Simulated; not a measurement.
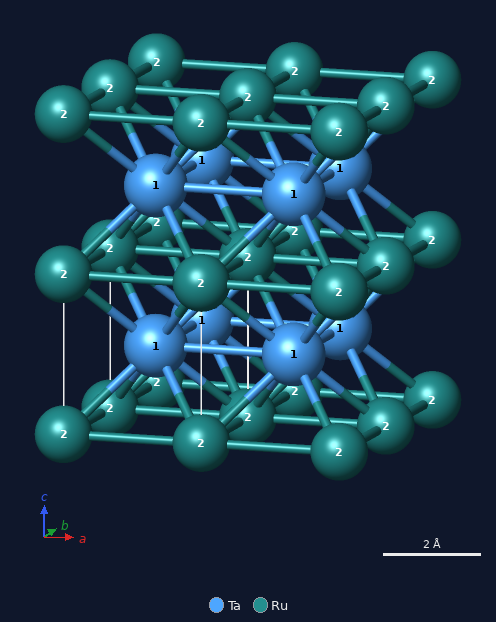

The structure as given in the input (ball-and-stick view of the cell of the calculation, repeated 2 × 2 × 2, seen slightly off an axis; atoms are numbered from 1 in the order of the input).

# Geometry relaxation of TaRu (part 1 of 2)

The run: geometry relaxation of TaRu (P4/mmm, 2 atoms in the cell). Method and program: DFT PBEsol, scalar-relativistic, plane waves, PAW, no spin polarisation.

The structure derives from an entry of the Crystallography Open Database. It belongs to a series of runs on one base structure; here: cell and atoms relaxed tightly for response. Figures and captions count atoms from 1; the log counts them from 0 in places.

The input
```yaml
crystal:
  lattice:
    - [3.0234565511, 0.0, 0.0]
    - [0.0, 3.0234565511, 0.0]
    - [0.0, 0.0, 3.3872292732]
  atoms:
    - { symbol: Ta, position: [0.5, 0.5, 0.5] }
    - { symbol: Ru, position: [0.0, 0.0, 0.0] }
basis:
  ecutwfc: 420
kpoints:
  mp_grid: { grid: [16, 16, 12] }
hamiltonian:
  xc: pbesol
scf:
  occupations: { method: fermi_dirac, width: 0.15 }
output:
  forces: true
  stress: true
  eigenvalues: true
relax:
  adjacent_minimum: "off"
  f_tol: 0.001
  max_steps: 60
  cell: { stress_tol: 0.01 }
```

Machine: 2 threads of Arm Neoverse V1, 24 GiB of memory available, shared host.

Command:
```bash
dft run input.yaml --threads 2 --pin off --max-ram 7168MiB --backend cpu --events-out ev --progress --plain --runs-dir out
```

Log
```
Engine: dft, aarch64-unknown-linux-gnu
Pseudopotentials: kind: paw
Pseudopotential: Ta, paw, valence charge 13, recommended cutoff 420 eV (normal), Ta.paw
Pseudopotential: Ru, paw, valence charge 16, recommended cutoff 420 eV (normal), Ru.paw
Functional definition: PBEsol
  exchange = pbesol_x
  correlation = pbesol_c
Crystal: 2 atoms, lattice volume = 30.964 Å³
Basis set: ecut = 420 eV, 595 PW (Γ), exchange–correlation on 48×48×48 points (8 copies of the dense FFT grid, shifted against one another)
Bands: 19, of which v1, the nominal top of the filled ones, is band 15 counted from 1 (14 counted from 0)
Symmetry: 16 space group operations
Space group: P4/mmm (ITA 123), of the structure as read, at distance tolerance 3.1e-5 Å
k-points: 315 of 3072
Non-local potential: Ta, projectors of the file, l = 0: 3, l = 1: 2, l = 2: 2, l = 3: 1
Non-local potential: Ru, projectors of the file, l = 0: 3, l = 1: 2, l = 2: 2, l = 3: 1
PAW form: soft (Blöchl's): semilocal exchange-correlation on the pseudo side does not see the compensation charge
PAW frozen core: Ta, regenerated for the run's functional, and the local potential with it (the file was generated under x = pbe(κ = 0.804, μ = 0.2195149727645171), c = pbe(β = 0.06672455060314922))
PAW frozen core: Ru, regenerated for the run's functional, and the local potential with it (the file was generated under x = pbe(κ = 0.804, μ = 0.2195149727645171), c = pbe(β = 0.06672455060314922))
PAW one-centre angular grid: Ta, 590 points (default); XC on 64 Gauss nodes
PAW one-centre angular grid: Ru, 590 points (default); XC on 64 Gauss nodes
Initial density: superposition of atomic densities (neutral atoms: chi_scale 0, normalization atom), corrected by the library's trained network
Initial wavefunctions: pseudopotential atomic-orbital guess
Functional: x = pbesol(κ = 0.804, μ = 0.12345679012345678), c = pbesol(β = 0.046)
SCF iter   1: F=—  HF=-15623.661428 eV  |F-HF|=—  |Δ(HF+E_count)|=         —  Δρ=9.57e-3  dr2=3.41e-2  ethr=1.77e-3  ⟨swp⟩=5.0  Hψ=24958  notcnv=0
preconditioner: auto → none  [metal: Δε(μ)=0.021 eV  Ē_g=5.698 eV  σ=0.150 eV  W_gap=0.03  n_scr=6 (ndim 8)  ℏωp=24.1 eV  f_vac=0.000  D(μ)=1.89/eV (n_scr^D=18)  sad-step TF]
SCF iter   2: F=—  HF=-15623.658855 eV  |F-HF|=—  |Δ(HF+E_count)|=   2.57e-3  Δρ=5.32e-3  dr2=1.22e-2  ethr=1.17e-4  ⟨swp⟩=1.2  Hψ=8577  notcnv=0
SCF iter   3: F=—  HF=-15623.657303 eV  |F-HF|=—  |Δ(HF+E_count)|=   1.55e-3  Δρ=7.37e-4  dr2=1.91e-4  ethr=4.21e-5  ⟨swp⟩=1.4  Hψ=6858  notcnv=0
SCF iter   4: F=—  HF=-15623.657276 eV  |F-HF|=—  |Δ(HF+E_count)|=   2.67e-5  Δρ=1.21e-4  dr2=2.59e-6  ethr=6.58e-7  ⟨swp⟩=2.1  Hψ=9519  notcnv=0
SCF iter   5: F=—  HF=-15623.657297 eV  |F-HF|=—  |Δ(HF+E_count)|=   2.12e-5  Δρ=3.22e-5  dr2=3.47e-7  ethr=8.94e-9  ⟨swp⟩=2.0  Hψ=9973  notcnv=0
SCF iter   6: F=-15623.657297 eV  HF=-15623.657297 eV  |F-HF|=1.42e-9  |Δ(HF+E_count)|=   1.31e-7  Δρ=4.40e-6  dr2=2.17e-9  ethr=3.45e-10  ⟨swp⟩=4.5  Hψ=22200  notcnv=0
the search or the solves at the SCF's close seem to have found levels that the self-consistency loop had missed (the run counts 1). By its estimate they hold under 1e-12 electrons; where the run keeps them, the occupations were computed again with them
SCF 1 converged in 6 iterations: F = -15623.657297 eV  dr2 = 2.17e-9
  greatest PAW one-centre occupation: 1.000 electrons in one spin orbital (limit 2), on the Ta atom at site 0 (counted from 0), in its partial waves of l = 0
relax step   1: F+E_penalty+E_count = -15623.65729699 eV  Δ(F+E_penalty+E_count) = +0.000e0 eV  max|allowed force component| = 1.194e-28 eV/Å  Δτ_max = 0.0000 Å  P = +0.400 GPa  Ω = 30.964 Å³  (6 SCF iters, dr2 threshold 1.00e-7 eV, accepted)
Crystal: 2 atoms, lattice volume = 31.108 Å³
Initial density: handed on by an earlier stage of this run
Initial wavefunctions: those handed on with the density
iter 1 solved again at ethr=3.02e-6 eV; its pass at ethr=3.10e-3 eV (dr2=8.77e-4 eV) is discarded
SCF iter   1: F=—  HF=-15623.657131 eV  |F-HF|=—  |Δ(HF+E_count)|=         —  Δρ=1.27e-3  dr2=8.74e-4  ethr=3.02e-6  ⟨swp⟩=2.0  Hψ=31027  notcnv=0
preconditioner: auto → none  [metal: Δε(μ)=0.005 eV  Ē_g=5.675 eV  σ=0.150 eV  W_gap=0.01  n_scr=6 (ndim 8)  ℏωp=24.0 eV  f_vac=0.000  D(μ)=1.88/eV (n_scr^D=18)]
SCF iter   2: F=—  HF=-15623.657046 eV  |F-HF|=—  |Δ(HF+E_count)|=   8.47e-5  Δρ=4.81e-4  dr2=1.22e-4  ethr=3.01e-6  ⟨swp⟩=1.0  Hψ=5994  notcnv=0
SCF iter   3: F=—  HF=-15623.657048 eV  |F-HF|=—  |Δ(HF+E_count)|=   1.53e-6  Δρ=1.35e-4  dr2=7.62e-6  ethr=4.21e-7  ⟨swp⟩=1.0  Hψ=6000  notcnv=0
iter 4 did not close the SCF: its close was put off for the readings that it lacked (scf_convergence_deferred on its scf_iter line)
SCF iter   4: F=-15623.657047 eV  HF=-15623.657047 eV  |F-HF|=8.61e-8  |Δ(HF+E_count)|=   1.13e-6  Δρ=2.61e-5  dr2=1.43e-7  ethr=2.63e-8  ⟨swp⟩=2.3  Hψ=8915  notcnv=0
iter 5 did not close the SCF: its close was put off for the readings that it lacked (scf_convergence_deferred on its scf_iter line)
SCF iter   5: F=-15623.657047 eV  HF=-15623.657047 eV  |F-HF|=6.12e-9  |Δ(HF+E_count)|=   5.00e-8  Δρ=6.25e-6  dr2=9.16e-9  ethr=4.93e-10  ⟨swp⟩=2.1  Hψ=10281  notcnv=0
SCF iter   6: F=-15623.657047 eV  HF=-15623.657047 eV  |F-HF|=1.87e-10  |Δ(HF+E_count)|=   1.50e-9  Δρ=1.21e-6  dr2=2.62e-10  ethr=3.16e-11  ⟨swp⟩=1.7  Hψ=17699  notcnv=0
the search or the solves at the SCF's close seem to have found levels that the self-consistency loop had missed (the run counts 1). By its estimate they hold under 1e-12 electrons; where the run keeps them, the occupations were computed again with them
SCF 2 converged in 6 iterations: F = -15623.657047 eV  dr2 = 2.62e-10
relax step   2: F+E_penalty+E_count = -15623.65704661 eV  Δ(F+E_penalty+E_count) = +2.504e-4 eV  max|allowed force component| = 4.339e-30 eV/Å  Δτ_max = 0.0000 Å  P = -0.872 GPa  Ω = 31.108 Å³  energy of the carried Pulay correction = -5.300e-5 eV  (6 SCF iters, dr2 threshold 2.00e-7 eV, rejected (line search))
Crystal: 2 atoms, lattice volume = 31.011 Å³
iter 1 solved again at ethr=1.47e-6 eV; its pass at ethr=3.10e-3 eV (dr2=4.26e-4 eV) is discarded
SCF iter   1: F=—  HF=-15623.657417 eV  |F-HF|=—  |Δ(HF+E_count)|=         —  Δρ=8.52e-4  dr2=4.12e-4  ethr=1.47e-6  ⟨swp⟩=2.0  Hψ=30446  notcnv=0
preconditioner: auto → none  [metal: Δε(μ)=0.002 eV  Ē_g=5.689 eV  σ=0.150 eV  W_gap=0.00  n_scr=6 (ndim 8)  ℏωp=24.0 eV  f_vac=0.000  D(μ)=1.87/eV (n_scr^D=18)]
SCF iter   2: F=—  HF=-15623.657377 eV  |F-HF|=—  |Δ(HF+E_count)|=   3.98e-5  Δρ=3.17e-4  dr2=5.75e-5  ethr=1.42e-6  ⟨swp⟩=1.0  Hψ=5994  notcnv=0
SCF iter   3: F=—  HF=-15623.657388 eV  |F-HF|=—  |Δ(HF+E_count)|=   1.07e-5  Δρ=9.13e-5  dr2=3.57e-6  ethr=1.98e-7  ⟨swp⟩=1.1  Hψ=6002  notcnv=0
SCF iter   4: F=—  HF=-15623.657387 eV  |F-HF|=—  |Δ(HF+E_count)|=   1.04e-6  Δρ=1.79e-5  dr2=6.90e-8  ethr=1.23e-8  ⟨swp⟩=2.2  Hψ=8696  notcnv=0
SCF iter   5: F=—  HF=-15623.657387 eV  |F-HF|=—  |Δ(HF+E_count)|=   2.82e-7  Δρ=4.28e-6  dr2=5.31e-9  ethr=2.38e-10  ⟨swp⟩=2.1  Hψ=10290  notcnv=0
SCF iter   6: F=—  HF=-15623.657387 eV  |F-HF|=—  |Δ(HF+E_count)|=  8.71e-10  Δρ=8.26e-7  dr2=1.27e-10  ethr=1.83e-11  ⟨swp⟩=1.7  Hψ=7040  notcnv=0
SCF iter   7: F=—  HF=-15623.657387 eV  |F-HF|=—  |Δ(HF+E_count)|=  3.27e-11  Δρ=1.56e-7  dr2=4.93e-12  ethr=4.37e-13 (applied; sched 1.00e-12)  ⟨swp⟩=2.1  Hψ=10187  notcnv=0
SCF iter   8: F=-15623.657387 eV  HF=-15623.657387 eV  |F-HF|=3.64e-12  |Δ(HF+E_count)|=    0.00e0  Δρ=3.01e-8  dr2=6.16e-14  ethr=1.00e-12  ⟨swp⟩=5.0  Hψ=23215  notcnv=0
the search or the solves at the SCF's close seem to have found levels that the self-consistency loop had missed (the run counts 1). By its estimate they hold under 1e-12 electrons; where the run keeps them, the occupations were computed again with them
SCF 3 converged in 8 iterations: F = -15623.657387 eV  dr2 = 6.16e-14
relax step   3: F+E_penalty+E_count = -15623.65738690 eV  Δ(F+E_penalty+E_count) = -8.991e-5 eV  max|allowed force component| = 3.944e-30 eV/Å  Δτ_max = 0.0000 Å  P = -0.018 GPa  Ω = 31.011 Å³  energy of the carried Pulay correction = -1.759e-5 eV  (8 SCF iters, accepted)
Crystal: 2 atoms, lattice volume = 31.009 Å³
iter 1 solved again at ethr=7.37e-10 eV; its pass at ethr=3.10e-3 eV (dr2=2.14e-7 eV) is discarded
SCF iter   1: F=—  HF=-15623.657369 eV  |F-HF|=—  |Δ(HF+E_count)|=         —  Δρ=2.05e-5  dr2=1.89e-7  ethr=7.37e-10  ⟨swp⟩=2.3  Hψ=30351  notcnv=0
preconditioner: auto → none  [metal: Δε(μ)=0.003 eV  Ē_g=5.692 eV  σ=0.150 eV  W_gap=0.01  n_scr=6 (ndim 8)  ℏωp=24.0 eV  f_vac=0.000  D(μ)=1.87/eV (n_scr^D=18)]
SCF iter   2: F=—  HF=-15623.657388 eV  |F-HF|=—  |Δ(HF+E_count)|=   1.92e-5  Δρ=8.09e-6  dr2=2.71e-8  ethr=6.52e-10  ⟨swp⟩=1.0  Hψ=5989  notcnv=0
iter 3 did not close the SCF: its close was put off for the readings that it lacked (scf_convergence_deferred on its scf_iter line)
SCF iter   3: F=-15623.657388 eV  HF=-15623.657388 eV  |F-HF|=1.88e-9  |Δ(HF+E_count)|=   3.98e-9  Δρ=2.34e-6  dr2=2.17e-9  ethr=9.34e-11  ⟨swp⟩=1.1  Hψ=6064  notcnv=0
iter 4 did not close the SCF: its close was put off for the readings that it lacked (scf_convergence_deferred on its scf_iter line)
SCF iter   4: F=-15623.657388 eV  HF=-15623.657388 eV  |F-HF|=1.82e-11  |Δ(HF+E_count)|=  4.00e-10  Δρ=4.33e-7  dr2=3.61e-11  ethr=7.48e-12  ⟨swp⟩=2.5  Hψ=9750  notcnv=0
iter 5 did not close the SCF: its close was put off for the readings that it lacked (scf_convergence_deferred on its scf_iter line)
SCF iter   5: F=-15623.657388 eV  HF=-15623.657388 eV  |F-HF|=3.64e-12  |Δ(HF+E_count)|=  1.09e-11  Δρ=9.81e-8  dr2=1.94e-12  ethr=1.00e-12  ⟨swp⟩=1.7  Hψ=7504  notcnv=0
SCF iter   6: F=-15623.657388 eV  HF=-15623.657388 eV  |F-HF|=3.64e-12  |Δ(HF+E_count)|=  1.82e-12  Δρ=2.03e-8  dr2=9.49e-14  ethr=1.00e-12  ⟨swp⟩=1.3  Hψ=13744  notcnv=0
SCF 4 converged in 6 iterations: F = -15623.657388 eV  dr2 = 9.49e-14
relax step   4: F+E_penalty+E_count = -15623.65738769 eV  Δ(F+E_penalty+E_count) = -7.869e-7 eV  max|allowed force component| = 1.085e-30 eV/Å  Δτ_max = 0.0000 Å  P = -0.004 GPa  Ω = 31.009 Å³  energy of the carried Pulay correction = -1.707e-5 eV  (6 SCF iters, dr2 threshold 2.34e-9 eV, accepted)
Initial wavefunctions: pseudopotential atomic-orbital guess (no wavefunctions were taken with the density)
iter 1 solved again at ethr=3.03e-8 eV; its pass at ethr=3.10e-3 eV (dr2=8.77e-6 eV) is discarded
```

The PBEsol cell relaxation behind this (2 atoms in its input) took 29 s (wall time) on 2 threads of Arm Neoverse V1. The machine was shared, and the program was a development build.
